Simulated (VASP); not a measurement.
# Bands of AlNi₃ along high-symmetry lines by spin

AlNi₃ (space group Pm3̄m, No. 221), a = 3.515 Å. Computed with r²SCAN in VASP (6 × 6 × 6 k-points). The cell of 4 atoms carries a moment of 0.85 μB. Zero is the Fermi level, the same for both spins.

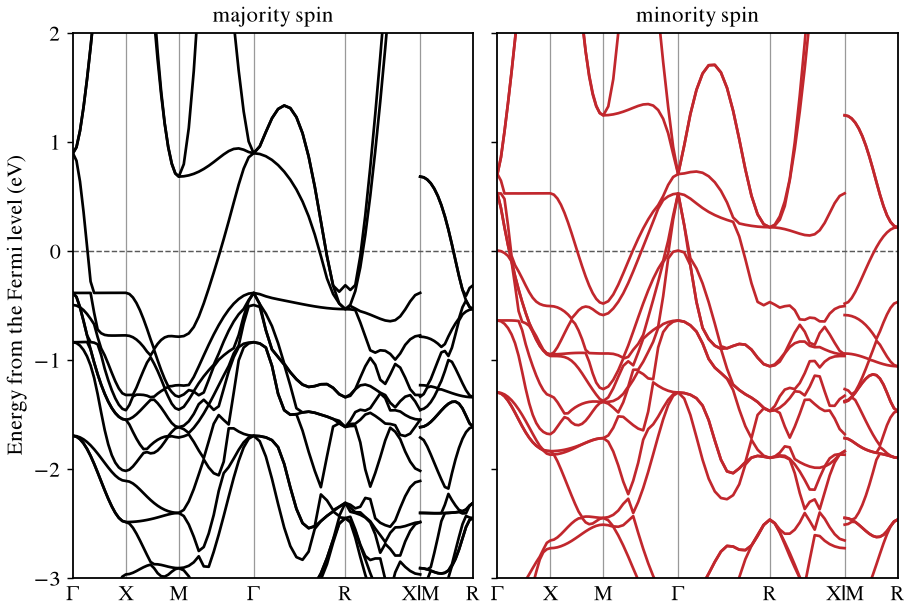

Three majority bands cross the Fermi level. Four minority bands cross the Fermi level. The bands are those of this one magnetic state; whether another order of the moments lies lower isn't tested here.

Run time: 73 s on 8 MPI ranks of Intel Xeon Platinum 8259CL at 2.50GHz (Skylake/Cascade Lake), shared host (VASP, SCF and bands, r2SCAN+rVV10, spin-polarised, AlNi3, 4 atoms, k-mesh 6×6×6, cutoff 400 eV).
